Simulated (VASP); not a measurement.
## Core-hole spectrum of BaTiO3

Aim: an X-ray absorption edge of BaTiO3 by the supercell core-hole method. The cell has space group R3m. The start is a cell from a database of measured crystal structures.

Method: LDA, no spin polarisation; plane waves and PAW (Ti_sv, Ba_sv_GW, Ti_sv, O), in the first sound run; inputs show where later runs differ, in VASP 6.6.1.

## (1) Starting point

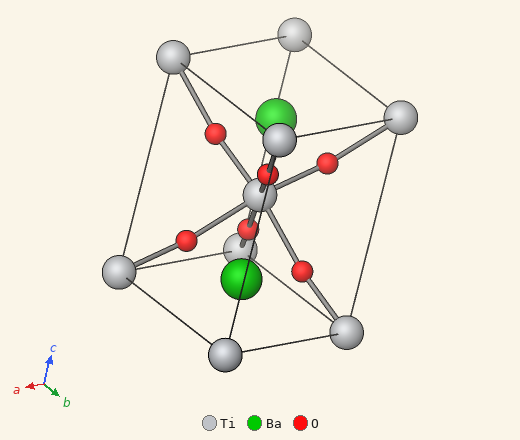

The cell as given, slightly off an axis (titanium light grey, barium green, oxygen red). Bonds to atoms that aren't drawn are left out. Some periodic images of atoms are drawn too.

## (2) Supercell without a hole

The cell without a hole gives, with ICORELEVEL = 1, the Kohn-Sham core levels of the initial state. It is a supercell, which puts a hole 5.7 Å from its nearest image.

Input file INCAR:

```
SYSTEM = BaTiO3
PREC = Accurate
ENCUT = 400
EDIFF = 1E-05
NELM = 100
ISMEAR = 0
SIGMA = 0.05
LREAL = .FALSE.
ALGO = Normal
GGA = CA
NBANDS = 50
LASPH = .TRUE.
LWAVE = .FALSE.
LCHARG = .FALSE.
KPAR = 2
NCORE = 4
ICORELEVEL = 1
```

Input file POSCAR:

```
BaTiO3
1.0
   -2.8273666084      4.8971426173      0.0000000000
    2.8273666084      4.8971426173      0.0000000000
    0.0000000000     -3.2647617448     -4.6367869864
Ti Ba Ti O
1 2 1 6
Direct
    0.2577500000      0.2577500000      0.7732500000
    0.5000000000      0.5000000000      0.5000000000
    0.0000000000      0.0000000000      0.0000000000
    0.7577500000      0.7577500000      0.2732500000
    0.0001500000      0.4912500000      0.9826500000
    0.5001500000      0.9912500000      0.4826500000
    0.4912500000      0.0001500000      0.9826500000
    0.9912500000      0.5001500000      0.4826500000
    0.4912500000      0.4912500000      0.9826500000
    0.9912500000      0.9912500000      0.4826500000
```

Input file KPOINTS:

```
Automatic mesh
0
Gamma
3 3 3
0 0 0
```

The projector-augmented-wave data sets are Ti_sv, Ba_sv_GW, Ti_sv and O (PBE family, release 64).

Launch:

```sh
$ mpirun -np 8 vasp_std
```

What it wrote:

```text
[banner, memory and clock lines left out]
running    8 mpi-ranks, on    1 nodes
 distrk:  each k-point on    4 cores,    2 groups
 distr:  one band on    4 cores,    1 groups

 POSCAR found type information on POSCAR TiBaTiO
 POSCAR found :  4 types and      10 ions
|                                                                             |
|               ----> ADVICE to this user running VASP <----                  |
|                                                                             |
|     You enforced a specific xc type in the INCAR file but a different       |
|     [... a line on the potential file left out ...]
|     I HOPE YOU KNOW WHAT YOU ARE DOING!                                     |
|                                                                             |

 LDA part: xc-table for (Slater(with rela. corr.)+CA(PZ))
 , standard interpolation
 POSCAR, INCAR and KPOINTS ok, starting setup
 FFT: planning ... GRIDC
 FFT: planning ... GRID_SOFT
 FFT: planning ... GRID
 WAVECAR not read
 entering main loop
       N       E                     dE             d eps       ncg     rms          rms(c)
DAV:   1     0.120102926591E+04    0.12010E+04   -0.30545E+04   600   0.149E+03
DAV:   2     0.172277896126E+03   -0.10288E+04   -0.99834E+03   648   0.601E+02
DAV:   3    -0.879333847700E+02   -0.26021E+03   -0.24834E+03  1040   0.275E+02
DAV:   4    -0.110611464681E+03   -0.22678E+02   -0.22550E+02  1088   0.106E+02
DAV:   5    -0.112129067753E+03   -0.15176E+01   -0.15162E+01  1136   0.228E+01    0.333E+01
DAV:   6    -0.919004139089E+02    0.20229E+02   -0.10908E+02   928   0.758E+01    0.125E+01
DAV:   7    -0.920844381251E+02   -0.18402E+00   -0.25360E+01  1000   0.337E+01    0.110E+01
DAV:   8    -0.918399060363E+02    0.24453E+00   -0.21508E+00   992   0.104E+01    0.675E+00
DAV:   9    -0.916922406960E+02    0.14767E+00   -0.58952E-01   982   0.603E+00    0.194E+00
DAV:  10    -0.916954928929E+02   -0.32522E-02   -0.22197E-01   960   0.302E+00    0.685E-01
DAV:  11    -0.916925574576E+02    0.29354E-02   -0.85451E-02   976   0.152E+00    0.675E-01
DAV:  12    -0.916889091936E+02    0.36483E-02   -0.13564E-02   926   0.104E+00    0.212E-01
DAV:  13    -0.916891111914E+02   -0.20200E-03   -0.68268E-03   992   0.404E-01    0.186E-01
DAV:  14    -0.916886097512E+02    0.50144E-03   -0.11286E-03   800   0.312E-01    0.791E-02
DAV:  15    -0.916885395735E+02    0.70178E-04   -0.32370E-04  1064   0.123E-01    0.348E-02
DAV:  16    -0.916885356424E+02    0.39311E-05   -0.52152E-05   730   0.506E-02
   1 F= -.91688536E+02 E0= -.91688536E+02  d E =-.120348E-12
```

It took 6 s on 8 MPI ranks of AMD EPYC 9R45, shared host; peak memory 1 GiB.

Lines that name or quote the potential files are left out of all logs, and their timing lines are given in words.

Parts of OUTCAR (step 2):

```text
ion  position               nearest neighbor table
   1  0.258  0.258  0.773-   5 1.87   7 1.87   9 1.87   8 2.14   6 2.14  10 2.14
   2  0.500  0.500  0.500-
   3  0.000  0.000  0.000-
   4  0.758  0.758  0.273-   6 1.87   8 1.87  10 1.87   5 2.14   7 2.14   9 2.14
   5  0.000  0.491  0.983-   1 1.87   4 2.14
   6  0.500  0.991  0.483-   4 1.87   1 2.14
   7  0.491  0.000  0.983-   1 1.87   4 2.14
   8  0.991  0.500  0.483-   4 1.87   1 2.14
   9  0.491  0.491  0.983-   1 1.87   4 2.14
  10  0.991  0.991  0.483-   4 1.87   1 2.14

  LATTYP: Found a trigonal (rhomboedric) cell.
 ALAT       =     5.6708432185
 COS(alpha) =     0.5028368125

 Subroutine GETGRP returns: Found  6 space group operations
 (whereof  6 operations were pure point group operations)

The static configuration has the point symmetry C_3v.

 Found      6 irreducible k-points:

   k-points           NKPTS =      6   k-points in BZ     NKDIM =      6   number of bands    NBANDS=     50

   dimension x,y,z NGX =    40 NGY =   40 NGZ =   40
   dimension x,y,z NGXF=    80 NGYF=   80 NGZF=   80

   ENCUT  =  400.0 eV  29.40 Ry    5.42 a.u.   9.22  9.22  9.25*2*pi/ulx,y,z

   NELECT =      80.0000    total number of electrons

 k-points in reciprocal lattice and weights: Automatic mesh
   0.00000000  0.00000000  0.00000000       0.037
   0.33333333 -0.00000000  0.00000000       0.222
   0.33333333  0.33333333 -0.00000000       0.222
  -0.33333333  0.33333333  0.00000000       0.222
   0.00000000  0.00000000  0.33333333       0.074
   0.33333333 -0.00000000  0.33333333       0.222

 the core state eigenenergies are
   1-  1s  -4857.4068  2s   -526.2888  2p   -433.5522
   2-  1s -37234.8256  2s  -5872.3145  2p  -5263.5213  3s  -1227.8330  3p  -1032.7667
       3d   -749.7220  4s   -228.9778  4p   -166.0872  4d    -74.8331
   3-  1s -37234.8254  2s  -5872.3144  2p  -5263.5212  3s  -1227.8329  3p  -1032.7666
       3d   -749.7219  4s   -228.9777  4p   -166.0871  4d    -74.8330
   4-  1s  -4857.4077  2s   -526.2894  2p   -433.5528
   5-  1s   -499.2734
   6-  1s   -499.2732
   7-  1s   -499.2734
   8-  1s   -499.2732
   9-  1s   -499.2734
  10-  1s   -499.2732

 E-fermi :   5.2218

 k-point     1 :       0.0000    0.0000    0.0000
  band No.  band energies     occupation
    ...
     36       4.6195      2.00000
     37       4.6195      2.00000
     38       4.9638      2.00000
     39       4.9638      2.00000
     40       4.9824      2.00000
     41       7.3049      0.00000
     42       7.3049      0.00000
     43       7.4615      0.00000
     44       9.3098      0.00000
     45       9.4599      0.00000
    ...

 k-point     2 :       0.3333   -0.0000    0.0000
  band No.  band energies     occupation
    ...
     36       4.3820      2.00000
     37       4.4446      2.00000
     38       4.4520      2.00000
     39       4.4848      2.00000
     40       4.6451      2.00000
     41       7.7481      0.00000
     42       7.9707      0.00000
     43       7.9991      0.00000
     44       8.8085      0.00000
     45       8.9899      0.00000
    ...

 k-point     3 :       0.3333    0.3333   -0.0000
  band No.  band energies     occupation
    ...
     36       4.1744      2.00000
     37       4.2738      2.00000
     38       4.2791      2.00000
     39       4.3004      2.00000
     40       4.9287      2.00000
     41       7.4277      0.00000
     42       8.3760      0.00000
     43       8.4724      0.00000
     44       8.9015      0.00000
     45       8.9744      0.00000
    ...

  Total       -8.5250636     -8.5250636     -8.6255647      0.0000000      0.0000000      0.0000000
  in kB     -106.3741726   -106.3741726   -107.6282061      0.0000000      0.0000000      0.0000000
  external PRESSURE =    -106.7921838 kB  Pullay stress =       0.0000000 kB

  energy-cutoff  :      400.00
  volume of cell :      128.40
      direct lattice vectors                 reciprocal lattice vectors
    -2.827366608  4.897142617  0.000000000    -0.176843002  0.102100355 -0.071888861
     2.827366608  4.897142617  0.000000000     0.176843002  0.102100355 -0.071888861
     0.000000000 -3.264761745 -4.636786986     0.000000000  0.000000000 -0.215666582

 POSITION                                       TOTAL-FORCE (eV/Angst)
 -----------------------------------------------------------------------------------
      0.00000      0.00000     -3.58540        -0.000000     -0.000000      0.060111
      0.00000      3.26476     -2.31839        -0.000000      0.000000     -0.169683
      0.00000      0.00000      0.00000        -0.000000      0.000000     -0.169728
      0.00000      6.52952     -1.26700        -0.000000     -0.000000      0.059849
      1.38852     -0.80166     -4.55634         0.035530     -0.020513      0.036514
      1.38852      5.72786     -2.23795         0.035366     -0.020418      0.036636
     -1.38852     -0.80166     -4.55634        -0.035530     -0.020513      0.036514
     -1.38852      5.72786     -2.23795        -0.035366     -0.020418      0.036636
      0.00000      1.60332     -4.55634        -0.000000      0.041027      0.036514
      0.00000      8.13285     -2.23795        -0.000000      0.040837      0.036636
 -----------------------------------------------------------------------------------
    total drift:                               -0.000000     -0.000012      0.004624

  FREE ENERGIE OF THE ION-ELECTRON SYSTEM (eV)
  ---------------------------------------------------
  free  energy   TOTEN  =       -91.6885356424 eV

  energy  without entropy=      -91.6885356424  energy(sigma->0) =      -91.68853564

[... 3 further parts left out ...]
```

These are scalar-relativistic Kohn-Sham levels of the ground state, with no core hole, so they are not binding energies. The PAW data sets were made with PBE, though LDA sets exist; this is a small mismatch.

Numbers from this step:

```yaml
free_energy_toten: -91.6885 eV
fermi_energy: 5.222 eV
pressure: -10.68 GPa
```

The two shallowest core shells, for the first atom of each element alone. Core levels, by row:

```
atom  shell  level below the valence-band top (eV)
 Ti1     2s                                  531.3
 Ti1     2p                                  438.5
 Ba2     4p                                  171.1
 Ba2     4d                                  79.82
  O5     1s                                  504.3
```

## (3) L2,3 edge, Wyckoff site Ti a, full hole

This step: supercell core-hole method, LDA, full hole, no spin polarisation; plane waves and PAW (Ti_sv, Ba_sv_GW, Ti_sv, O) (VASP 6.6.1).

One core electron is taken from the first atom, which POSCAR lists as a species of its own, and NELECT stays that of the neutral valence shell, so the cell is charged against a background. NBANDS covers the range above the edge. The first density still holds the charge taken from the core, which is what the BRMIX lines of the log report.

Input file INCAR:

```
SYSTEM = BaTiO3
PREC = Accurate
ENCUT = 400
EDIFF = 1E-06
NELM = 100
ISMEAR = 0
SIGMA = 0.05
LREAL = .FALSE.
ALGO = Normal
GGA = CA
NBANDS = 120
LASPH = .TRUE.
LWAVE = .FALSE.
LCHARG = .FALSE.
KPAR = 2
ICORELEVEL = 2
CLNT = 1
CLN = 2
CLL = 1
CLZ = 1
CH_LSPEC = .TRUE.
CH_NEDOS = 1500
CH_SIGMA = 0.5
NELECT = 80
```

POSCAR is that of step 2.

KPOINTS is that of step 2.

Launch:

```sh
$ mpirun -np 8 vasp_std
```

What it wrote:

```text
[banner, memory and clock lines left out]
running    8 mpi-ranks, on    1 nodes
 distrk:  each k-point on    4 cores,    2 groups
 distr:  one band on    1 cores,    4 groups

 POSCAR found type information on POSCAR TiBaTiO
 POSCAR found :  4 types and      10 ions
|                                                                             |
|           W    W    AA    RRRRR   N    N  II  N    N   GGGG   !!!           |
|           W    W   A  A   R    R  NN   N  II  NN   N  G    G  !!!           |
|           W    W  A    A  R    R  N N  N  II  N N  N  G       !!!           |
|           W WW W  AAAAAA  RRRRR   N  N N  II  N  N N  G  GGG   !            |
|           WW  WW  A    A  R   R   N   NN  II  N   NN  G    G                |
|           W    W  A    A  R    R  N    N  II  N    N   GGGG   !!!           |
|                                                                             |
|     For optimal performance we recommend to set                             |
|       NCORE = 2 up to number-of-cores-per-socket                            |
|     NCORE specifies how many cores store one orbital (NPAR=cpu/NCORE).      |
|     This setting can greatly improve the performance of VASP for DFT.       |
|     The default, NCORE=1 might be grossly inefficient on modern             |
|     multi-core architectures or massively parallel machines. Do your        |
|     Unfortunately you need to use the default for GW and RPA                |
|     calculations (for HF NCORE is supported but not extensively tested      |
|     yet).                                                                   |
|                                                                             |

 [... a notice as in an earlier step ...]

 LDA part: xc-table for (Slater(with rela. corr.)+CA(PZ))
 , standard interpolation
 POSCAR, INCAR and KPOINTS ok, starting setup
 FFT: planning ... GRIDC
 FFT: planning ... GRID_SOFT
 FFT: planning ... GRID
 WAVECAR not read
 entering main loop
       N       E                     dE             d eps       ncg     rms          rms(c)
DAV:   1     0.603875852102E+03    0.60388E+03   -0.23536E+04  1440   0.635E+02
DAV:   2    -0.236878602133E+03   -0.84075E+03   -0.74320E+03  1472   0.237E+02
DAV:   3    -0.355693127219E+03   -0.11881E+03   -0.11131E+03  1680   0.912E+01
DAV:   4    -0.364656666753E+03   -0.89635E+01   -0.86788E+01  2520   0.234E+01
DAV:   5    -0.364957949525E+03   -0.30128E+00   -0.30093E+00  2112   0.398E+00BRMIX: very serious problems
 the old and the new charge density differ
 old charge density:    81.00000 new   80.00000
BRMIX: very serious problems
 the old and the new charge density differ
 old charge density:    81.00000 new   80.00000
    0.255E+01
DAV:   6    -0.358433479277E+03    0.65245E+01   -0.85863E+00  2024   0.227E+01    0.386E+01
DAV:   7    -0.355422966241E+03    0.30105E+01   -0.94052E+00  1808   0.212E+01    0.124E+01
DAV:   8    -0.353213829127E+03    0.22091E+01   -0.11865E+00  1680   0.583E+00    0.758E+00
DAV:   9    -0.352730930752E+03    0.48290E+00   -0.21766E-01  1880   0.298E+00    0.509E+00
DAV:  10    -0.352441936369E+03    0.28899E+00   -0.16712E-01  1704   0.274E+00    0.248E+00
DAV:  11    -0.352436205249E+03    0.57311E-02   -0.84520E-02  1696   0.153E+00    0.136E+00
DAV:  12    -0.352418611910E+03    0.17593E-01   -0.15160E-02  1712   0.746E-01    0.306E-01
DAV:  13    -0.352417632074E+03    0.97984E-03   -0.36812E-03  1920   0.281E-01    0.202E-01
DAV:  14    -0.352417567640E+03    0.64435E-04   -0.58194E-04  1928   0.147E-01    0.119E-01
DAV:  15    -0.352417363369E+03    0.20427E-03   -0.12444E-04  1816   0.668E-02    0.305E-02
DAV:  16    -0.352417364544E+03   -0.11750E-05   -0.37294E-05  1920   0.218E-02    0.274E-02
DAV:  17    -0.352417364502E+03    0.41879E-07   -0.24432E-06  1632   0.506E-03
   1 F= -.35241736E+03 E0= -.35241736E+03  d E =-.889650E-42
 Starting Core_Hole_Spec
 Ending Core_Hole_Spec
```

Elapsed: 13 s, on 8 MPI ranks; peak memory 1.2 GiB; 87 s of CPU time.

OUTCAR, selected parts (step 3):

```text
NELECT = 80

 ion  position               nearest neighbor table
   1  0.258  0.258  0.773-   5 1.87   7 1.87   9 1.87   8 2.14   6 2.14  10 2.14
   2  0.500  0.500  0.500-
   3  0.000  0.000  0.000-
   4  0.758  0.758  0.273-   6 1.87   8 1.87  10 1.87   5 2.14   7 2.14   9 2.14
   5  0.000  0.491  0.983-   1 1.87   4 2.14
   6  0.500  0.991  0.483-   4 1.87   1 2.14
   7  0.491  0.000  0.983-   1 1.87   4 2.14
   8  0.991  0.500  0.483-   4 1.87   1 2.14
   9  0.491  0.491  0.983-   1 1.87   4 2.14
  10  0.991  0.991  0.483-   4 1.87   1 2.14

The static configuration has the point symmetry C_3v.

 Found      6 irreducible k-points:

   k-points           NKPTS =      6   k-points in BZ     NKDIM =      6   number of bands    NBANDS=    120

 the core state eigenenergies are
   1-  1s  -4933.5579  2s   -565.7358  2p   -478.2363
   2-  1s -37234.8266  2s  -5872.2915  2p  -5263.5019  3s  -1227.7691  3p  -1032.7033
       3d   -749.6632  4s   -228.8440  4p   -165.9459  4d    -74.6765
   3-  1s -37234.8293  2s  -5872.2942  2p  -5263.5046  3s  -1227.7719  3p  -1032.7061
       3d   -749.6660  4s   -228.8468  4p   -165.9488  4d    -74.6794
   4-  1s  -4857.9206  2s   -526.7467  2p   -434.0176
   5-  1s   -500.4678
   6-  1s   -499.8066
   7-  1s   -500.4678
   8-  1s   -499.8066
   9-  1s   -500.4678
  10-  1s   -499.8066

 E-fermi :   5.1314

 k-point     1 :       0.0000    0.0000    0.0000
  band No.  band energies     occupation
    ...
     36       4.0755      2.00000
     37       4.0755      2.00000
     38       4.6211      2.00000
     39       4.6218      2.00000
     40       4.6218      2.00000
     41       5.6121      0.00000
     42       5.6121      0.00000
     43       5.8016      0.00000
     44       7.4425      0.00000
     45       7.4425      0.00000
    ...

 k-point     2 :       0.3333   -0.0000    0.0000
  band No.  band energies     occupation
    ...
     36       3.8915      2.00000
     37       3.9357      2.00000
     38       4.1479      2.00000
     39       4.2075      2.00000
     40       4.3388      2.00000
     41       5.7796      0.00000
     42       5.9400      0.00000
     43       5.9671      0.00000
     44       7.6627      0.00000
     45       7.9476      0.00000
    ...

  Total      -23.1468744    -23.1468744    -22.8514994      0.0000000      0.0000000      0.0000000
  in kB     -288.8224315   -288.8224315   -285.1367967      0.0000000      0.0000000      0.0000000
  external PRESSURE =    -287.5938866 kB  Pullay stress =       0.0000000 kB

 POSITION                                       TOTAL-FORCE (eV/Angst)
 -----------------------------------------------------------------------------------
      0.00000      0.00000     -3.58540        -0.000000      0.000000     -1.470373
      0.00000      3.26476     -2.31839        -0.000000      0.000000     -0.110196
      0.00000      0.00000      0.00000        -0.000000      0.000000     -0.146469
      0.00000      6.52952     -1.26700        -0.000000      0.000000     -0.888066
      1.38852     -0.80166     -4.55634        -1.309261      0.755902      1.058184
      1.38852      5.72786     -2.23795         0.316691     -0.182841     -0.186483
     -1.38852     -0.80166     -4.55634         1.309261      0.755902      1.058184
     -1.38852      5.72786     -2.23795        -0.316691     -0.182841     -0.186483
      0.00000      1.60332     -4.55634        -0.000000     -1.511805      1.058184
      0.00000      8.13285     -2.23795        -0.000000      0.365683     -0.186483
 -----------------------------------------------------------------------------------
    total drift:                                0.000000     -0.000013      0.000651

  FREE ENERGIE OF THE ION-ELECTRON SYSTEM (eV)
  ---------------------------------------------------
  free  energy   TOTEN  =      -352.4173645018 eV

  energy  without entropy=     -352.4173645018  energy(sigma->0) =     -352.41736450

[... 6 parts as in an earlier step ...]

[... 4 further parts left out ...]
```

Numbers from this step:

```
free energy (TOTEN) : -352.4174 eV
Fermi energy        : 5.131 eV
```

The imaginary dielectric function times 10^5 has structure finer than the step of the table below, so its rows give means over 2.5 eV, whole bins alone (the curve runs from 442 to 487 eV). Peaks (eV: height): xx 446.58: 1337, 448.45: 874; zz 446.58: 1421, 448.45: 798.

Smoothed further by a Gaussian, to a width of roughly 1 to 1.2 eV in all; heights scale with one over the cell volume; the energy axis is the program's own, and the fall at its high end is where NBANDS ends. Table of imaginary dielectric function times 10^5 by photon energy; means over each step:

```
photon energy (eV)     xx     zz
             445.0    179    194
             447.5    907    900
             450.0    220    204
             452.5   46.5   45.3
             455.0   20.7   20.0
             457.5   12.7   13.1
             460.0   11.5   13.5
             462.5   44.3   45.4
             465.0   71.4   72.7
             467.5   27.5   29.5
             470.0   29.4   29.4
             472.5   33.1   33.4
             475.0   33.8   34.2
             477.5   23.5   23.3
             480.0  0.161  0.134
             482.5      0      0
```

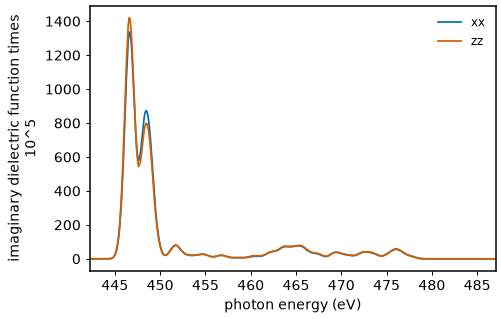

Imaginary dielectric function times 10^5, plotted against photon energy.

The smoothed xx curve reaches a tenth of its top at about 445 eV.

(Part 1 of 2 ends here.)

[Lines on the potential files, build, host, timing and source positions are cut from VASP's logs without a mark.]

[Logs are printed without paths, hosts, clocks, repeated set-up lines and the standing remarks that a program may print on its own settings, such as how far it seeks lower states.]

[Hosts, paths, dates, database ids (printed as entryN), source tags and the programs' standing remarks are cut or masked in the printed files.]
